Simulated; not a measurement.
# How ZnSnO₃ absorbs light

ZnSnO₃, trigonal, space group R3c (No. 161); a = 5.351 Å and c = 14.224 Å. The run used r²SCAN, for independent particles, on a mesh of 6 × 6 × 6 k-points, with Gaussian lines of 0.17 eV full width. The curve follows from the dielectric function for the field along the optic axis.

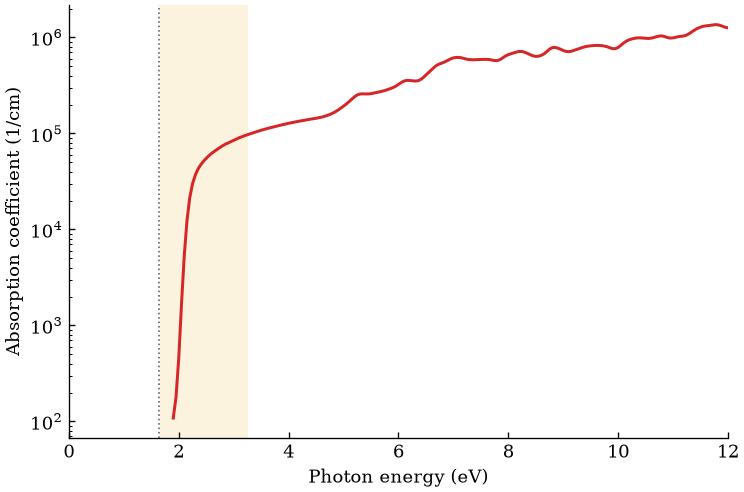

The dotted line marks the smallest vertical gap on the mesh, 1.64 eV. The absorption curve is drawn from 1.9 eV on, since nearer the gap the width of the lines shapes it. At 3.0 eV the coefficient is 85000 per cm, so the intensity falls to 1/e within 118 nm. Visible light is shaded.

Weak waves in the curves can still stem from the k-mesh. Excitons are missing, so measured absorption is stronger near its onset. Local fields are left out too. The gap of r²SCAN is as a rule too small: direct transitions that show just above it here may need more energy in the real crystal. Spin–orbit coupling, sizeable for Sn, isn't included. The run says nothing on whether this crystal structure is the stable one.

Values given without a source come from calculations.

The run (SCF and optical response, r2SCAN, ZnSnO3, 10 atoms, k-mesh 5×5×5, cutoff 500 eV, dense mesh 6×6×6) took 64 s on 4 threads of Intel Xeon 6975P-C (Granite Rapids), shared host.
